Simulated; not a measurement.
# Mo: single-point calculation

System: Mo (Im-3m, 1 atom in the cell).
Method: DFT, PBE, plane waves, PAW, no spin polarisation.

The structure derives from an entry of the Crystallography Open Database. Some settings of this run were made unusual or wrong on purpose. Figures and captions count atoms from 1; the log counts them from 0 in places.

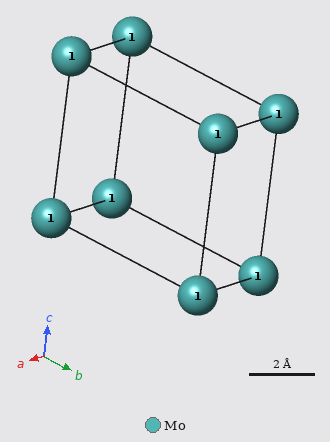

*The structure (ball-and-stick view of the cell of the calculation, seen slightly off an axis; atoms are numbered from 1 in the order of the input).*

Input file:
```yaml
crystal:
  lattice:
    - [-2.95824342, 2.95824342, 2.95824342]
    - [2.95824342, -2.95824342, 2.95824342]
    - [2.95824342, 2.95824342, -2.95824342]
  atoms:
    - { symbol: Mo, position: [0.0, 0.0, 0.0] }
basis:
  ecutwfc: 420
kpoints:
  mp_grid: { grid: [20, 20, 20] }
hamiltonian:
  xc: pbe
scf:
  occupations: { method: fermi_dirac, width: 0.15 }
  max_iter: 80
output:
  forces: true
  eigenvalues: true
  stress: true
```

Hardware: 1 thread of Intel Xeon (Sapphire Rapids), 32 GiB of memory available, shared host.

Launch command:
```bash
dft run input.yaml --threads 1 --pin off --max-ram 3072MiB --backend cpu --events-out ev --progress --plain --runs-dir out
```

Output:
```
Engine: dft, x86_64-unknown-linux-gnu
Pseudopotentials: kind: paw
Pseudopotential: Mo, paw, valence charge 14, recommended cutoff 420 eV (normal), Mo.paw
Functional definition: PBE
  parameter kappa = 0.804
  parameter beta = 0.06672455060314922
  exchange = pbe_x(kappa = kappa, mu = beta*pi^2/3)
  correlation = pbe_c(beta = beta)
Crystal: 1 atoms, lattice volume = 103.553 Å³
Basis set: ecut = 420 eV, 1985 PW (Γ), exchange–correlation on 72×72×72 points (8 copies of the dense FFT grid, shifted against one another)
Bands: 11, of which v1, the nominal top of the filled ones, is band 7 counted from 1 (6 counted from 0)
Symmetry: 48 space group operations
Space group: Im-3m (ITA 229), of the structure as read, at distance tolerance 4.7e-5 Å
k-points: 256 of 8000
Non-local potential: Mo, projectors of the file, l = 0: 3, l = 1: 2, l = 2: 2, l = 3: 1
PAW form: soft (Blöchl's): semilocal exchange-correlation on the pseudo side does not see the compensation charge
PAW one-centre angular grid: Mo, 590 points (default); XC on 64 Gauss nodes
Initial density: superposition of atomic densities (neutral atoms: chi_scale 0, normalization atom), corrected by the library's trained network
Initial wavefunctions: pseudopotential atomic-orbital guess
Functional: x = pbe(κ = 0.804, μ = 0.2195149727645171), c = pbe(β = 0.06672455060314922)
SCF iter   1: F=—  HF=-4947.106345 eV  |F-HF|=—  |Δ(HF+E_count)|=         —  Δρ=1.94e-3  dr2=1.95e-3  ethr=1.77e-3  ⟨swp⟩=3.2  Hψ=14014  notcnv=0
preconditioner: auto → LDOS  [metal: Δε(μ)=0.001 eV  Ē_g=1.034 eV  σ=0.150 eV  W_gap=0.00  n_scr=12 (ndim 8)  ℏωp=8.9 eV  f_vac=0.092  D(μ)=14.29/eV (n_scr^D=224)  β→1.0]
SCF iter   2: F=—  HF=-4947.109624 eV  |F-HF|=—  |Δ(HF+E_count)|=   3.28e-3  Δρ=8.81e-4  dr2=1.72e-3  ethr=1.39e-5  ⟨swp⟩=3.0  Hψ=8008  notcnv=0
SCF iter   3: F=—  HF=-4947.109553 eV  |F-HF|=—  |Δ(HF+E_count)|=   7.15e-5  Δρ=2.40e-4  dr2=1.57e-4  ethr=1.23e-5  ⟨swp⟩=2.5  Hψ=4145  notcnv=0
SCF iter   4: F=—  HF=-4947.109585 eV  |F-HF|=—  |Δ(HF+E_count)|=   3.25e-5  Δρ=1.48e-4  dr2=4.35e-5  ethr=1.12e-6  ⟨swp⟩=2.1  Hψ=5120  notcnv=0
SCF iter   5: F=—  HF=-4947.109584 eV  |F-HF|=—  |Δ(HF+E_count)|=   1.49e-6  Δρ=1.42e-5  dr2=1.96e-7  ethr=3.11e-7  ⟨swp⟩=2.4  Hψ=4161  notcnv=0
SCF iter   6: F=-4947.109584 eV  HF=-4947.109584 eV  |F-HF|=9.22e-10  |Δ(HF+E_count)|=   8.74e-7  Δρ=4.24e-6  dr2=2.24e-8  ethr=7.14e-10  ⟨swp⟩=5.7  Hψ=13829  notcnv=0
SCF 1 converged in 6 iterations: F = -4947.109584 eV  dr2 = 2.24e-8
  greatest PAW one-centre occupation: 0.998 electrons in one spin orbital (limit 2), on the Mo atom at site 0 (counted from 0), in its partial waves of l = 0
```

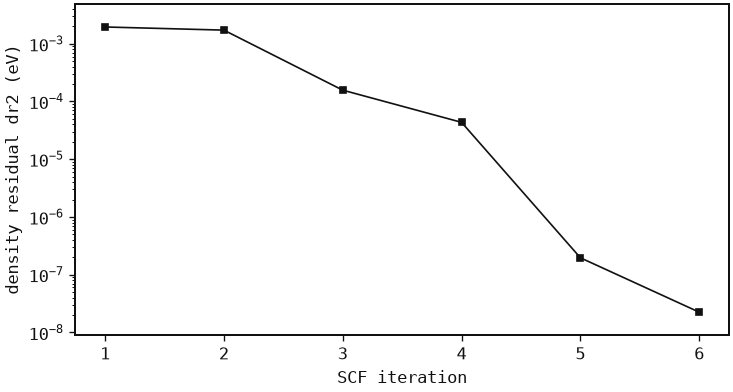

*Convergence of the self-consistent field: density residual dr2 against the SCF iteration.*

The residual falls at every step.

```
SCF converged after 6 iterations
Free energy (F): -4947.109584 eV
Harris-Foulkes:  -4947.109584 eV  (|F-HF|=9.22e-10)
Internal energy: -4946.169408 eV  (E = F + TS)
E sigma→0 (E₀):  -4946.639496 eV
Entropy (-TS):   -0.940177 eV (-940.177 meV/atom)
Fermi energy:    -0.057328 eV
--- Per-component energies (eV) ---
  E_band       = -332.858492
  E_kinetic    = 434.768842
  E_local      = -2016.531012  (includes V_loc(G=0)·N_el)
  E_nonlocal   = 150.363872
  E_hartree    = 730.378938
  E_xc         = -173.815810
  E_vxc        = -215.739771  (∫ρ·V_xc dr)
  E_paw        = -3203.325962  (= ΣΔE_a)
  E_vpaw       = -146.472154  (= ΣTr[D̂ρ^β])
  E_aug_tail   = 0.000045  (compensation charges beyond the density's cutoff)
  E_ewald      = -868.008321
  E_smearing   = -0.940177  (= −TS)
  E_closure    = -0.000000  (closes the sum)
  Σ components = -4947.109584   (vs F -4947.109584, Δ=0.00e0)
--- Forces (eV/Å), atoms counted from 1 ---
  atom   1  Mo     0.00000000    -0.00000000     0.00000000
  max |Σ_I F_I| component: 1.08e-32 eV/Å
--- Stress (GPa, compression-positive) ---
       -2.919397      -0.000000      -0.000000
       -0.000000      -2.919397      -0.000000
       -0.000000      -0.000000      -2.919397
  P = ⅓ Tr σ = -2.9194 GPa (-29.194 kbar)
--- Band table (eV; the first three rows and the last of 256) ---
  k-point 0: bands = ["-60.8582", "-34.9686", "-34.9686", "-34.9686", "-1.5687", "-0.1449", "-0.1449", "-0.1449", "0.0322", "0.0322", "6.2709"]
  k-point 1: bands = ["-60.8582", "-34.9687", "-34.9686", "-34.9686", "-1.5473", "-0.1472", "-0.1441", "-0.1386", "0.0298", "0.0322", "6.0591"]
  k-point 2: bands = ["-60.8582", "-34.9687", "-34.9687", "-34.9686", "-1.4835", "-0.1538", "-0.1418", "-0.1201", "0.0237", "0.0324", "5.5692"]
  k-point 255: bands = ["-60.8582", "-34.9690", "-34.9690", "-34.9690", "-0.2809", "-0.2809", "0.1188", "0.1188", "0.1188", "1.3276", "3.0412"]
```

Outcome:

| quantity | value |
| --- | --- |
| outcome | converged |
| space group (tolerance 0.01 Å) | Im-3m (229) |
| electrons treated | 14 |
| free energy | −4947.1096 eV |
| Fermi energy | −0.057 eV |
| gap on the k-point mesh | none (metallic) |
| pressure | −2.92 GPa |
| largest force (length of the vector) | under 0.001 eV/Å |
| wall time | 7.9 s |
| peak memory | 0.61 GiB |

This input holds a deliberate fault: a lattice typed in bohr (`crystal.lattice`). Numbers in bohr are read as ångström, so the cell is 1.89 times too large and the atoms hardly bond. The run converged all the same; its numbers are those of the faulty input and shouldn't be used. Results for this metal are sensitive to the k-point mesh.
